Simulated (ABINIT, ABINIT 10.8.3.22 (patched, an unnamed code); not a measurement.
**KBr (Pm-3m): changed settings of a GW run in ABINIT**

Aim: change inputs of a GW run on KBr (Pm-3m) and see what moves.

Program: ABINIT 10.8.3.22 (patched build). Level of theory: LDA and many-body steps on it, plane waves. Results are calculated unless marked as measured.

**1. The structure**

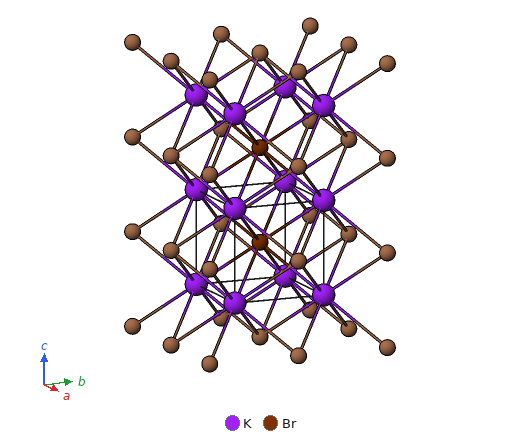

The cell as given, slightly off an axis (potassium purple, bromine brown). 1×1×2 cells are drawn. Some periodic images of atoms are drawn too.

As a file:

```cif
data_structure
_symmetry_space_group_name_H-M 'P 1'
_symmetry_Int_Tables_number 1
_cell_length_a 4.0435
_cell_length_b 4.0435
_cell_length_c 4.0435
_cell_angle_alpha 90.000
_cell_angle_beta 90.000
_cell_angle_gamma 90.000
_cell_volume 66.11
loop_
_atom_site_label
_atom_site_type_symbol
_atom_site_fract_x
_atom_site_fract_y
_atom_site_fract_z
_atom_site_occupancy
K1 K 0.00000 0.00000 0.00000 1
Br2 Br 0.50000 0.50000 0.50000 1
```

The cell and positions are those that the Materials Project relaxed with its own functionals (PBE, PBE+U or r2SCAN), kept fixed. This is not the form that KBr usually takes at ambient conditions.

**2. Screening, 2×2×2 mesh, 51 bands, screening to 114.3 eV**

This step: ABINIT 10.8.3.22 (patched build); RPA screening on LDA, plane waves, norm-conserving pseudopotentials.

The RPA dielectric matrix is built and inverted for each q.

run.abi

```
acell 3*1.0 Angstrom
rprim 
  4.043499000000 0.000000000000 0.000000000000
  0.000000000000 4.043499000000 0.000000000000
  0.000000000000 0.000000000000 4.043499000000
ntypat 2
znucl 19 35
natom 2
typat 1 2
xred 
  0.000000000000 0.000000000000 0.000000000000
  0.500000000000 0.500000000000 0.500000000000
pp_dirpath "pseudos"
pseudos "K.upf, Br.upf"
ecut 32
ngkpt 2 2 2
nshiftk 1
shiftk 0 0 0
kptopt 1
chksymbreak 0
istwfk *1
occopt 1
irdwfk 1
optdriver 3
nband 51
ecuteps 4.2
inclvkb 2
awtr 1
symchi 1
indata_prefix "in"
outdata_prefix "out"
tmpdata_prefix "tmp"
```

Launch:

```sh
$ abinit run.abi > log
```

What it wrote:

```text
.Version 10.8.3.22 of ABINIT. v10.8.2 released Aug 2026.

 Symmetries : space group Pm -3 m (#221); Bravais cP (primitive cubic)
[... echo of the input left out ...]
== DATASET  1 ==================================================================
-   mpi_nproc: 1, omp_nthreads: -1 (-1 if OMP is not activated)

--- !DatasetInfo
iteration_state: {dtset: 1, }
dimensions: {natom: 2, nkpt: 4, mband: 51, nsppol: 1, nspinor: 1, nspden: 1, mpw: 3900, }
cutoff_energies: {ecut:  32.0, pawecutdg:  -1.0, }
electrons: {nelect:   1.60000000E+01, charge:   0.00000000E+00, occopt:   1.00000000E+00, tsmear:   1.00000000E-02, }

 SCREENING: Calculation of the susceptibility and dielectric matrices

 Based on a program developped by R.W. Godby, V. Olevano, G. Onida, and L. Reining.
 Incorporated in ABINIT by V. Olevano, G.-M. Rignanese, and M. Torrent.
.Using double precision arithmetic ; gwpc =  8

[... cell and pseudopotentials left out ...]
--------------------------------------------------------------------------------

 ==== K-mesh for the wavefunctions ====
 Number of points in the irreducible wedge :     4
[... list of points left out ...]
 Together with 48 symmetry operations and time-reversal symmetry
 yields     8 points in the full Brillouin Zone.

 ==== Q-mesh for the screening function ====
 Number of points in the irreducible wedge :     4
[... list of points left out ...]
 Together with 48 symmetry operations and time-reversal symmetry
 yields     8 points in the full Brillouin Zone.

 setmesh: FFT mesh size selected  =    27x   27x   27
          total number of points  =        19683

 vcoul_init : cutoff-mode = AUXILIARY_FUNCTION
 q-points for optical limit:   1
     1)      0.000010    0.000020    0.000030

- screening: taking advantage of time-reversal symmetry
- Maximum band index for partially occupied states nbvw = 8
- Remaining bands to be divided among processors   nbcw = 43
- Number of bands treated by each node ~43

 Number of electrons calculated from density =   16.0000; Expected =   16.0000
 average of density, n =  0.035863
 r_s =    1.8811
 omega_plasma =   18.2676 [eV]

 calculating chi0 at frequencies [eV] :
  1    0.000000E+00    0.000000E+00
  2    0.000000E+00    1.826759E+01

--------------------------------------------------------------------------------
  q-point number  1        q = ( 0.000000, 0.000000, 0.000000) [r.l.u.]
--------------------------------------------------------------------------------
[... chi0 elements left out ...]
 For q-point:  0.000010 0.000020 0.000030
  dielectric constant =   3.6039
  dielectric constant without local fields =   4.2526

  Average fulfillment of the sum rule on Im[epsilon] for q-point    1 :     59.91  [%]
[... wings left out ...]
  q-point number  2        q = ( 0.500000, 0.000000, 0.000000) [r.l.u.]
--------------------------------------------------------------------------------
[... chi0 elements left out ...]
  Average fulfillment of the sum rule on Im[epsilon] for q-point    2 :     70.42  [%]

 [... 2 further q-points ...]
```

Wall time 5.8 s (1 MPI rank of Arm Neoverse V1, shared host); peak memory 0.14 GiB.

Numbers from this step:

```yaml
eps_infinity_with_local_fields_on_this_mesh_along_the_program_s_q_direction: 3.604
the_same_without_local_fields: 4.253
plasma_frequency: 18.27 eV
plane_waves_in_the_screening_matrix: 179
```

Local fields lower ε∞ by 15 %. On a Γ-centred mesh this coarse the value itself is usually too large, while a short band sum pulls it down.

**3. Base**

The self-energy is evaluated for the states that the input lists, and the levels follow from it, in one-shot runs by the linearised quasiparticle equation.

This step: G0W0 on LDA, plane waves, norm-conserving pseudopotentials.

run.abi: that of step 2 with these lines changed.

```diff
@@ -23,8 +23,17 @@
 irdwfk 1
-optdriver 3
+optdriver 4
 nband 51
+gwcalctyp 0
+ecutsigx 32
+symsigma 1
+nkptgw 2
+kptgw 
+  0.5000000000 0.5000000000 0.0000000000
+  0.0000000000 0.0000000000 0.0000000000
+bdgw 
+  6 10
+  6 11
 ecuteps 4.2
-inclvkb 2
-awtr 1
-symchi 1
+irdscr 1
+ppmodel 1
 indata_prefix "in"
```

Launch:

```sh
$ abinit run.abi > log
```

What it wrote:

```text
.Version 10.8.3.22 of ABINIT. v10.8.2 released Aug 2026.

 Symmetries : space group Pm -3 m (#221); Bravais cP (primitive cubic)
[... echo of the input left out ...]
== DATASET  1 ==================================================================
-   mpi_nproc: 1, omp_nthreads: -1 (-1 if OMP is not activated)

--- !DatasetInfo
iteration_state: {dtset: 1, }
dimensions: {natom: 2, nkpt: 4, mband: 51, nsppol: 1, nspinor: 1, nspden: 1, mpw: 3900, }
cutoff_energies: {ecut:  32.0, pawecutdg:  -1.0, }
electrons: {nelect:   1.60000000E+01, charge:   0.00000000E+00, occopt:   1.00000000E+00, tsmear:   1.00000000E-02, }

 SIGMA: Calculation of the GW corrections

 Based on a program developped by R.W. Godby, V. Olevano, G. Onida, and L. Reining.
 Incorporated in ABINIT by V. Olevano, G.-M. Rignanese, and M. Torrent.
.Using double precision arithmetic ; gwpc =  8

[... cell and pseudopotentials left out ...]
--------------------------------------------------------------------------------

 ==== K-mesh for the wavefunctions ====
 Number of points in the irreducible wedge :     4
[... list of points left out ...]
 Together with 48 symmetry operations and time-reversal symmetry
 yields     8 points in the full Brillouin Zone.

 ==== Q-mesh for screening function ====
 Number of points in the irreducible wedge :     4
[... list of points left out ...]
 Together with 48 symmetry operations and time-reversal symmetry
 yields     8 points in the full Brillouin Zone.

 vcoul_init : cutoff-mode = AUXILIARY_FUNCTION
 q-points for optical limit:   1
     1)      0.000010    0.000020    0.000030
 setmesh: FFT mesh size selected  =    40x   40x   40
          total number of points  =        64000

 Number of electrons calculated from density =   16.0000; Expected =   16.0000
 average of density, n =  0.035863
 r_s =    1.8811
 omega_plasma =   18.2676 [eV]

 === KS Band Gaps ===
  >>>> For spin  1
   Minimum direct gap =   3.7415 [eV], located at k-point      :   0.0000  0.0000  0.0000
   Fundamental gap    =   3.4734 [eV], Top of valence bands at :   0.5000  0.5000  0.0000
                                       Bottom of conduction at :   0.0000  0.0000  0.0000
 SIGMA fundamental parameters:
 PLASMON POLE MODEL  1
 number of plane-waves for SigmaX                 3887
 number of plane-waves for SigmaC and W            179
 number of plane-waves for wavefunctions          3887
 number of bands                                    51
 number of independent spin polarizations            1
 number of spinorial components                      1
 number of k-points in IBZ                           4
 number of q-points in IBZ                           4
 number of symmetry operations                      48
 number of k-points in BZ                            8
 number of q-points in BZ                            8
 number of frequencies for dSigma/dE                 9
 frequency step for dSigma/dE [eV]                0.25
 number of omega for Sigma on real axis              0
 max omega for Sigma on real axis  [eV]           0.00
 zcut for avoiding poles [eV]                     0.10

 EPSILON^-1 parameters (SCR file):
 dimension of the eps^-1 matrix on file            179
 dimension of the eps^-1 matrix used               179
 number of plane-waves for wavefunctions          3887
 number of bands                                    51
 number of q-points in IBZ                           4
 number of frequencies                               2
 number of real frequencies                          1
 number of imag frequencies                          1

 matrix elements of self-energy operator (all in [eV])

 Perturbative Calculation

--- !SelfEnergy_ee
iteration_state: {dtset: 1, }
kpoint     : [   0.500,    0.500,    0.000, ]
spin       : 1
KS_gap     :    4.912
QP_gap     :    7.342
Delta_QP_KS:    2.430
data: !SigmaeeData |
     Band     E0 <VxcDFT>   SigX SigC(E0)      Z dSigC/dE  Sig(E)    E-E0       E
        6  -0.485 -11.786 -15.596   2.367   0.804  -0.243 -12.947  -1.161  -1.646
        7  -0.485 -11.786 -15.596   2.367   0.804  -0.243 -12.947  -1.161  -1.646
        8   0.934 -12.877 -16.623   2.462   0.807  -0.238 -13.913  -1.036  -0.102
        9   5.846  -7.855  -3.158  -3.053   0.847  -0.180  -6.462   1.393   7.239
       10   7.173  -9.021  -3.831  -3.062   0.844  -0.184  -7.224   1.797   8.971

--- !SelfEnergy_ee
iteration_state: {dtset: 1, }
kpoint     : [   0.000,    0.000,    0.000, ]
spin       : 1
KS_gap     :    3.741
QP_gap     :    6.083
Delta_QP_KS:    2.341
data: !SigmaeeData |
     Band     E0 <VxcDFT>   SigX SigC(E0)      Z dSigC/dE  Sig(E)    E-E0       E
        6   0.666 -12.659 -16.413   2.434   0.808  -0.238 -13.725  -1.066  -0.400
        7   0.666 -12.659 -16.413   2.434   0.808  -0.238 -13.725  -1.066  -0.400
        8   0.666 -12.659 -16.413   2.434   0.808  -0.238 -13.725  -1.066  -0.400
        9   4.407  -7.880  -3.262  -3.112   0.846  -0.182  -6.605   1.275   5.682
       10   6.528  -8.328  -3.363  -3.029   0.847  -0.181  -6.689   1.639   8.167
       11   6.528  -8.328  -3.363  -3.029   0.847  -0.181  -6.689   1.639   8.167

== END DATASET(S) ==============================================================
================================================================================

 -outvars: echo values of variables after computation  --------
           etotal      0.0000000000E+00
            nband          51
             nkpt           4
          spgroup         221
 [... the other variables as echoed above ...]

 Calculation completed.
```

Wall time 7 s (1 MPI rank); peak memory 0.16 GiB.

Numbers from this step:

| Quantity | Value |
| --- | --- |
| G0W0 gap on the points computed | 5.784 eV |
| starting gap on the mesh | 3.473 eV |
| k of the valence top | 0.5, 0.5, 0 |
| k of the conduction bottom | 0, 0, 0 |
| Z at the valence top | 0.807 |
| Z at the conduction bottom | 0.846 |
| least direct G0W0 gap on the computed points | 6.082 eV |

The gap on the mesh goes from 3.47 eV to 5.78 eV, a correction of +2.31 eV.

(Continued in part 2 of 2.)

[Paths, hosts, dates, memory and timing lines, banners, echoed tables and standing remarks are left out of the program output.]

[Logs are printed without paths, hosts, clocks, repeated set-up lines and the standing remarks that a program may print on its own settings, such as how far it seeks lower states.]

[Runs of the session that timed out or met a known fault of the program may be left out.]

[Hosts, paths, dates, database ids (printed as entryN), source tags and the programs' standing remarks are cut or masked in the printed files.]

[G0W0 gaps are taken among the corrected bands and points alone; a level outside them can change the order at an edge.]

[Where the unnamed code stands beside ABINIT at settings called matched, ABINIT's density can come from a denser mesh and the files from another edition; pairs whose starting gaps differed by over 0.03 eV were left out, so agreement reads better than it is.]
